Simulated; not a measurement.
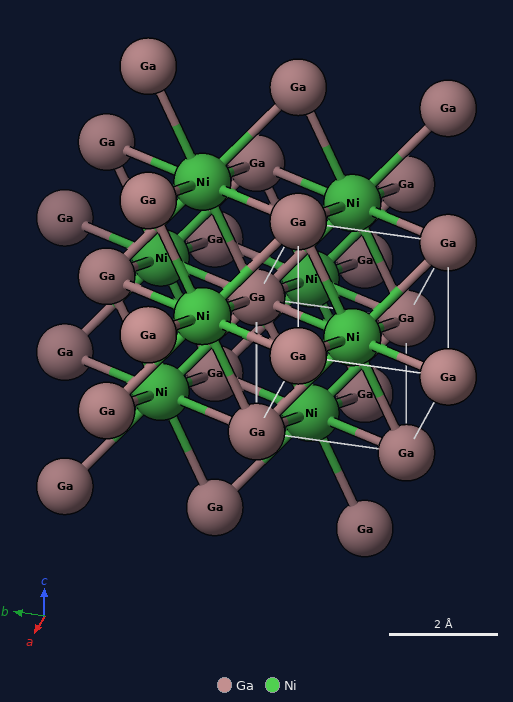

**Figure 1.** The input geometry (ball-and-stick view of the cell of the calculation, repeated 2 × 2 × 2, seen at an oblique angle).

## Single-point calculation of GaNi

The run: single-point calculation of GaNi (Pm-3m, 2 atoms in the cell). Method and program: DFT LDA, scalar-relativistic, plane waves, PAW, no spin polarisation.

The structure derives from an entry of the Crystallography Open Database. It belongs to a series of runs on one base structure; here: bands on a fine mesh, Fermi surface.

The input:
```yaml
crystal:
  lattice:
    - [2.8860007021, 0.0, 0.0]
    - [0.0, 2.8860007021, 0.0]
    - [0.0, 0.0, 2.8860007021]
  atoms:
    - { symbol: Ga, position: [0.0, 0.0, 0.0] }
    - { symbol: Ni, position: [0.5, 0.5, 0.5] }
basis:
  ecutwfc: 420
  ecutrho_ratio: 4
kpoints:
  mp_grid: { grid: [12, 12, 12] }
hamiltonian:
  xc: lda
scf:
  occupations: { method: gaussian, width: 0.05 }
output:
  forces: true
  stress: true
  eigenvalues: true
  eigenstates:
    nscf_kmesh: { grid: [20, 20, 20] }
    de_dk: true
    e_range: [-2.5, 2.5]
  write_density: true
  write_potential: true
  elf: true
  volumetric_format: npy
```

Machine: 4 threads of Arm Neoverse V2, 24 GiB of memory available, shared host.

Launched with:
```bash
dft run input.yaml --threads 4 --pin off --max-ram 9216MiB --backend cpu --events-out ev --progress --plain --runs-dir out
```

The program's output:
```
Engine: dft, aarch64-unknown-linux-gnu
Pseudopotentials: kind: paw
Pseudopotential: Ga, paw, valence charge 13, recommended cutoff 420 eV (normal), Ga.paw
Pseudopotential: Ni, paw, valence charge 18, recommended cutoff 420 eV (normal), Ni.paw
Functional definition: SPW92
  exchange = slater_x
  correlation = pw_c
Crystal: 2 atoms, lattice volume = 24.037 Å³
Basis set: ecut = 420 eV, 461 PW (Γ)
Bands: 20, of which v1, the nominal top of the filled ones, is band 16 counted from 1 (15 counted from 0)
Symmetry: 48 space group operations
Space group: Pm-3m (ITA 221), of the structure as read, at distance tolerance 2.9e-5 Å
k-points: 84 of 1728
Non-local potential: Ga, projectors of the file, l = 0: 2, l = 1: 2, l = 2: 3, l = 3: 1
Non-local potential: Ni, projectors of the file, l = 0: 3, l = 1: 2, l = 2: 3, l = 3: 1
PAW form: soft (Blöchl's): semilocal exchange-correlation on the pseudo side does not see the compensation charge
PAW frozen core: Ga, regenerated for the run's functional, and the local potential with it (the file was generated under x = pbe(κ = 0.804, μ = 0.2195149727645171), c = pbe(β = 0.06672455060314922))
PAW frozen core: Ni, regenerated for the run's functional, and the local potential with it (the file was generated under x = pbe(κ = 0.804, μ = 0.2195149727645171), c = pbe(β = 0.06672455060314922))
PAW one-centre angular grid: Ga, 590 points (default); XC on 64 Gauss nodes
PAW one-centre angular grid: Ni, 590 points (default); XC on 64 Gauss nodes
Initial density: superposition of atomic densities (neutral atoms: chi_scale 0, normalization atom), corrected by the library's trained network
Initial wavefunctions: pseudopotential atomic-orbital guess
Functional: x = slater, c = lda
SCF iter   1: F=—  HF=-9481.190034 eV  |F-HF|=—  |Δ(HF+E_count)|=         —  Δρ=1.98e-2  dr2=4.74e-2  ethr=1.77e-3  ⟨swp⟩=5.5  Hψ=7121  notcnv=0
preconditioner: auto → none  [metal: Δε(μ)=0.041 eV  Ē_g=15.157 eV  σ=0.050 eV  W_gap=0.43  n_scr=6 (ndim 8)  ℏωp=36.3 eV  f_vac=0.000  D(μ)=1.31/eV (n_scr^D=18)  sad-step TF]
SCF iter   2: F=—  HF=-9481.183509 eV  |F-HF|=—  |Δ(HF+E_count)|=   6.52e-3  Δρ=7.13e-3  dr2=6.94e-3  ethr=1.53e-4  ⟨swp⟩=2.2  Hψ=2791  notcnv=0  defer=38
SCF iter   3: F=—  HF=-9481.182764 eV  |F-HF|=—  |Δ(HF+E_count)|=   7.45e-4  Δρ=1.71e-3  dr2=2.65e-4  ethr=2.24e-5  ⟨swp⟩=2.9  Hψ=2792  notcnv=0  defer=38
SCF iter   4: F=—  HF=-9481.182646 eV  |F-HF|=—  |Δ(HF+E_count)|=   1.18e-4  Δρ=4.31e-4  dr2=2.53e-5  ethr=8.54e-7  ⟨swp⟩=2.0  Hψ=2168  notcnv=0  defer=38
SCF iter   5: F=—  HF=-9481.182630 eV  |F-HF|=—  |Δ(HF+E_count)|=   1.67e-5  Δρ=7.80e-5  dr2=9.05e-7  ethr=8.17e-8  ⟨swp⟩=2.1  Hψ=2408  notcnv=0  defer=38
SCF iter   6: F=—  HF=-9481.182633 eV  |F-HF|=—  |Δ(HF+E_count)|=   3.43e-6  Δρ=8.53e-6  dr2=1.11e-8  ethr=2.92e-9  ⟨swp⟩=2.4  Hψ=2543  notcnv=0  defer=38
SCF iter   7: F=—  HF=-9481.182633 eV  |F-HF|=—  |Δ(HF+E_count)|=  9.00e-10  Δρ=6.39e-7  dr2=7.99e-11  ethr=3.58e-11  ⟨swp⟩=2.0  Hψ=2211  notcnv=0  defer=38
SCF iter   8: F=-9481.182633 eV  HF=-9481.182633 eV  |F-HF|=0.00e0  |Δ(HF+E_count)|=  2.55e-11  Δρ=6.33e-8  dr2=7.42e-13  ethr=1.00e-12  ⟨swp⟩=6.9  Hψ=7870  notcnv=0
SCF 1 converged in 8 iterations: F = -9481.182633 eV  dr2 = 7.42e-13
  greatest PAW one-centre occupation: 1.002 electrons in one spin orbital (limit 2), on the Ni atom at site 1 (counted from 0), in its partial waves of l = 1
NSCF: frozen V_eff on 286 k-points
SCF converged after 8 iterations
Free energy (F): -9481.182633 eV
Harris-Foulkes:  -9481.182633 eV  (|F-HF|=0.00e0)
Internal energy: -9481.180945 eV  (E = F + TS)
E sigma→0 (E₀):  -9481.181789 eV
Entropy (-TS):   -0.001688 eV (-0.844 meV/atom)
Fermi energy:    16.288044 eV
--- Per-component energies (eV) ---
  E_band       = -272.398563
  E_kinetic    = 404.473301
  E_local      = -5164.987644  (includes V_loc(G=0)·N_el)
  E_nonlocal   = 1070.864743
  E_hartree    = 2268.746059
  E_xc         = -154.579369
  E_vxc        = -169.721205  (∫ρ·V_xc dr)
  E_paw        = -3481.957654  (= ΣΔE_a)
  E_vpaw       = -950.520273  (= ΣTr[D̂ρ^β])
  E_aug_tail   = 0.000342  (compensation charges beyond the density's cutoff)
  E_ewald      = -4425.903324
  E_core_change = 2.162600  (= ΣΔE_core)
  E_smearing   = -0.001688  (= −TS)
  E_closure    = 0.000000  (closes the sum)
  Σ components = -9481.182633   (vs F -9481.182633, Δ=0.00e0)
--- Forces (eV/Å), atoms counted from 1 ---
  atom   1  Ga    -0.00000000     0.00000000    -0.00000000
  atom   2  Ni     0.00000000     0.00000000     0.00000000
  max |Σ_I F_I| component: 3.96e-29 eV/Å
--- Stress (GPa, compression-positive) ---
       -8.078491      -0.000000       0.000000
        0.000000      -8.078491      -0.000000
        0.000000      -0.000000      -8.078491
  P = ⅓ Tr σ = -8.0785 GPa (-80.785 kbar)
--- Band table (eV; the first three rows and the last of 84) ---
  k-point 0: bands = ["-86.0972", "-46.9378", "-46.9378", "-46.9378", "0.9591", "0.9591", "1.2937", "1.2937", "1.2937", "4.0814", "13.3932", "13.3932", "14.8779", "14.8779", "14.8779", "21.1836", "21.1836", "21.1836", "26.9607", "26.9607"]
  k-point 1: bands = ["-86.0971", "-46.9394", "-46.9377", "-46.9377", "0.9625", "0.9768", "1.2871", "1.2871", "1.2952", "4.2112", "13.3760", "13.4053", "14.8068", "14.8068", "14.8781", "20.1551", "21.3990", "21.3990", "27.0002", "27.3781"]
  k-point 2: bands = ["-86.0969", "-46.9437", "-46.9373", "-46.9373", "0.9718", "1.0241", "1.2690", "1.2690", "1.2992", "4.6012", "13.2585", "13.4384", "14.6265", "14.6265", "14.8787", "18.3109", "22.0116", "22.0116", "27.1189", "27.6140"]
  k-point 83: bands = ["-86.0929", "-46.9568", "-46.9568", "-46.9568", "1.0360", "1.0360", "1.0360", "1.4528", "1.4528", "12.0263", "12.0263", "12.0263", "15.3781", "15.3781", "16.6519", "19.8255", "19.8255", "19.8255", "20.4102", "20.4102"]
--- Fermi surface from the table of eigenstates, both spin states counted (twice the sheets' area in a run without spin) ---
  How far the three rows differ hints at the mesh's error and does not bound it.
  reading                E - E_F (eV)   area (Å⁻²)  resistivity times mean free path along x, y, z (Ω·m²), under one mean free path over the surface
  by tetrahedra                0.0274       42.944  7.1189e-16  7.1189e-16  7.1189e-16
  by the states' slopes  not read: the table lacks a row of a band that the level cuts (widen output.eigenstates.e_range, raise output.eigenstates.top_band)
  on every second point        0.0523       42.272  7.2321e-16  7.2321e-16  7.2321e-16
```

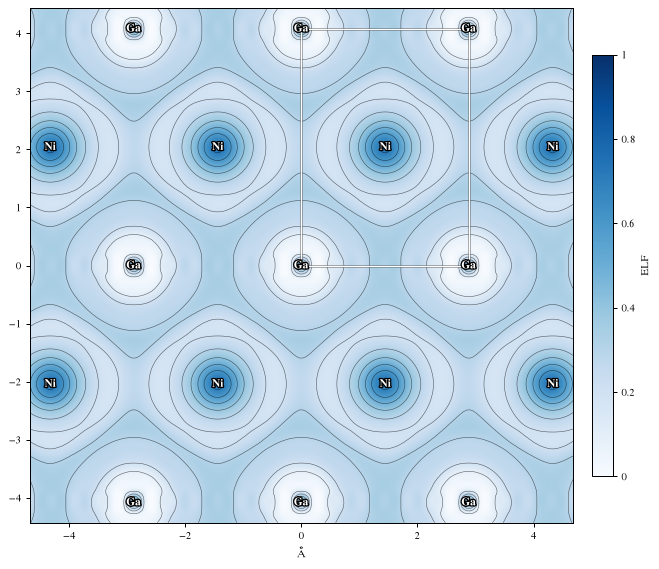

**Figure 2.** ELF on the (101̄) plane of the conventional cell. Ga–Ni (2.50 Å): the ELF is about 0.30 at the midpoint; no shared electron pair. The strong features right at Ga and Ni lie inside the PAW spheres (semicore, d or f shells) and say nothing about bonding. Core electrons are frozen (PAW), so the fields are smoothed inside the atomic spheres.

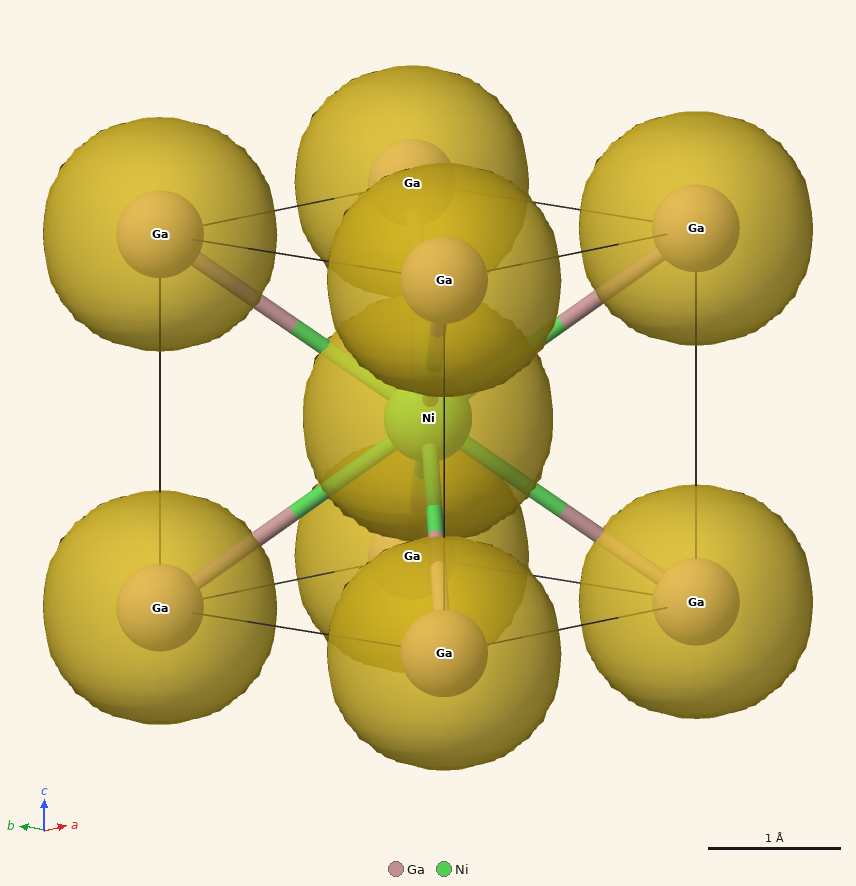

**Figure 3.** Isosurface of the valence pseudo-density at 0.5 e/Å³ (yellow), seen at an oblique angle. Sticks mark near contacts. The outline is the cell set on symmetry axes. At this value the density breaks into separate islands; it holds about 85 % of the electrons treated as valence (semicore included). It is pinched off along the Ga–Ni (2.50 Å) contacts. On the grid the lowest density along these lines, outside the cores, is 0.32 e/Å³ (Ga–Ni, 2.50 Å).

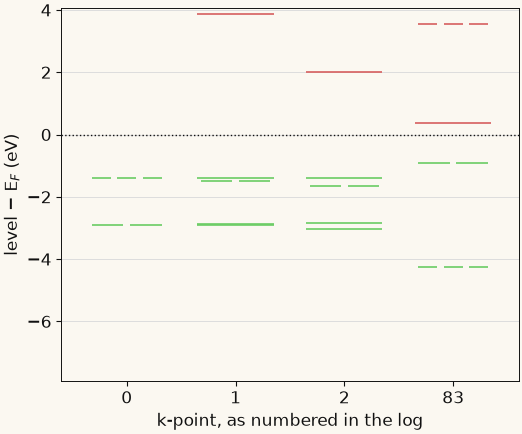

**Figure 4.** Kohn–Sham levels near the Fermi level (dotted) at the few k-points that the log prints; levels within 0.02 eV of each other stand side by side. The system is metallic on the full mesh.

Results in brief:

```tsv
quantity	value
outcome	converged
space group (tolerance 0.01 Å)	Pm-3m (221)
electrons treated	31
free energy	−9481.1826 eV
Fermi energy	16.288 eV
gap on the k-point mesh	none (metallic)
pressure	−8.08 GPa
largest force (length of the vector)	under 0.001 eV/Å
wall time	2.1 s (CPU time 7.3 s)
peak memory	0.39 GiB
```

Notes:

The run has no spin polarisation, so a magnetic state may lie lower. The cell is under a tension of 8.1 GPa at this level, so it is not at its equilibrium volume.
